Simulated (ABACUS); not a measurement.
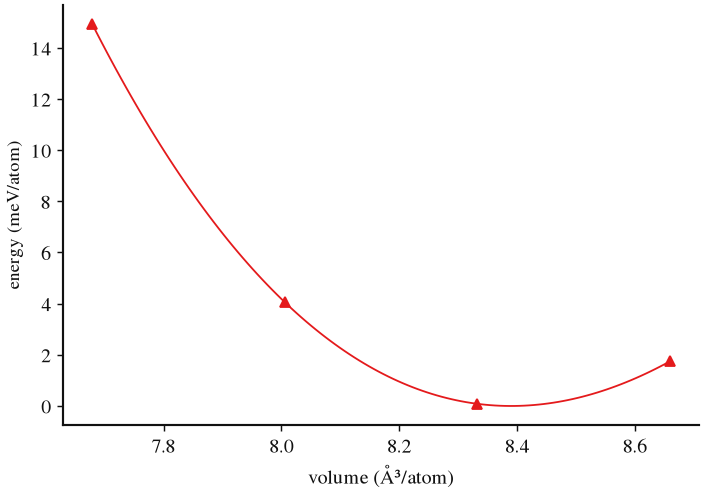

The picture above shows the energy against volume for LiF, space group Fm-3m (No. 225).

Structure:
```cif
data_structure
_symmetry_space_group_name_H-M 'P 1'
_symmetry_Int_Tables_number 1
_cell_length_a 2.8482
_cell_length_b 2.8482
_cell_length_c 2.8482
_cell_angle_alpha 60.000
_cell_angle_beta 60.000
_cell_angle_gamma 60.000
_cell_volume 16.34
loop_
_atom_site_label
_atom_site_type_symbol
_atom_site_fract_x
_atom_site_fract_y
_atom_site_fract_z
_atom_site_occupancy
F1 F 0.50000 0.50000 0.50000 1
Li1 Li 0.00000 0.00000 0.00000 1
```

Method: DFT in plane waves or numerical atomic orbitals with pseudopotentials, no spin polarisation; energies at scaled volumes of the given cell, shape and fractions fixed, counted from the fit's minimum, third-order Birch-Murnaghan fit (ABACUS 3.10.1). Level: PBE.

```json
{"setting": "k mesh", "value": "8×8×8"}
{"setting": "occupations", "value": "Fermi–Dirac"}
{"setting": "smearing width", "value": "0.05 eV"}
{"setting": "potentials", "value": "SPMS ONCV 1.0 PBE"}
{"setting": "wave cutoff", "value": "1143 eV"}
{"setting": "density cutoff", "value": "4572 eV"}
{"setting": "program settings", "value": "basis pw"}
```

From this curve and the settings, what does the calculation give for the pressure at the same points?

The pressure falls from 7.27 GPa at volume 7.6790 Å³/atom to −2.01 GPa at 8.6593 Å³/atom, and changes sign near 8.40 Å³/atom.

| volume (Å³/atom) | pressure (GPa) |
| --- | --- |
| 7.6790 | 7.27 |
| 8.0058 | 3.52 |
| 8.3326 | 0.48 |
| 8.6593 | −2.01 |

Cost: 5 timed runs behind this (PBE equation of state; inputs of 2 atoms) took 1.3 to 7.1 s of wall time each (median 1.5 s), on 4 MPI ranks of Intel Xeon 6975P-C (Granite Rapids). Launch command: `OMP_NUM_THREADS=1 mpirun -np 4 abacus > log`. The hosts were shared with other jobs.
